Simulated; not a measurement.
**CH₅N: single-point calculation**

The run: single-point calculation of CH₅N. Method and program: RKS BHLYP-D4/def2-TZVPP.

The geometry comes from this level: PBE0-D4/def2-TZVP.

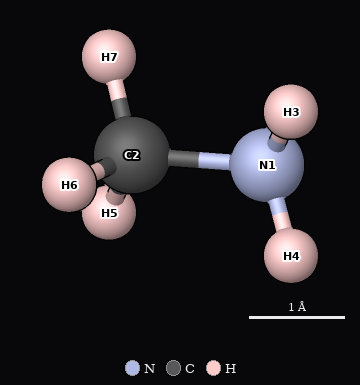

The input geometry (ball-and-stick view, seen at an oblique angle; atoms are numbered from 1 in the order of the input).

**Results in brief**

- outcome: converged
- total energy: −2607.8798 eV
- mean-field energy: −2607.8230 eV
- dispersion energy: −0.0567 eV
- SCF solution under orbital rotations: stable
- hardware: 4 threads of Arm Neoverse V2, 23 GiB of memory available, shared host
- peak memory: 0.54 GiB

**Input file**
```yaml
crystal:
  periodic: [false, false, false]
  atoms:
    - {symbol: N, position_ang: [0.743474, 0.038724, -0.253774]}
    - {symbol: C, position_ang: [1.796155, -0.930579, -0.001823]}
    - {symbol: H, position_ang: [1.117535, 0.978916, -0.255396]}
    - {symbol: H, position_ang: [0.330571, -0.112319, -1.165143]}
    - {symbol: H, position_ang: [1.368381, -1.935684, 0.006780]}
    - {symbol: H, position_ang: [2.624801, -0.925209, -0.725054]}
    - {symbol: H, position_ang: [2.219091, -0.756213, 0.990150]}
basis:
  gaussian: {orbitals: def2-TZVPP}
hamiltonian: {xc: {name: BHLYP}, dispersion: d4}
```

Launched with:
```bash
dft run in.yaml --threads 4 --pin off --events-out ev --progress --plain --max-ram 9574MiB
```

**What the program printed**
```
Functional definition: BHLYP
  name "BHLYP"
  cite "Becke, J. Chem. Phys. 98, 1372 (1993) doi:10.1063/1.464304"
  cite "Becke, Phys. Rev. A 38, 3098 (1988) doi:10.1103/PhysRevA.38.3098"
  cite "Lee, Yang & Parr, Phys. Rev. B 37, 785 (1988) doi:10.1103/PhysRevB.37.785"
  parameter a = 0.5
  exchange = (1 - a)*b88_x + a*exact_x
  correlation = lyp_c
685 factors; their error is unknown
mean field evaluation 1: about -2603.3073 eV, gradient 4.7e1 eV
mean field evaluation 2: about -2603.3619 eV, gradient 4.6e1 eV
mean field evaluation 4: about -2607.8133 eV, gradient 1.4e0 eV
mean field evaluation 8: about -2607.8227 eV, gradient 3.7e-1 eV
mean field -2607.82290505 eV, -95.8357241149 hartree, gradient 3.6e-5 eV, S^2 0.000000; 0 other end points of the search recorded, 0 dependent functions left out
reference -2607.82304228 eV, -95.8357291579 hartree; 9, 9 occupied and 123, 123 virtual orbitals, 685 factors
Total energy: -2607.87976400 eV, -95.8378136424 hartree
```

Cost: the BHLYP-D4/def2-TZVPP run behind this (7 atoms in its input) took 0.5 s of wall time on 4 threads of Arm Neoverse V2. The machine was shared, so the time is rough. The program was a development build.
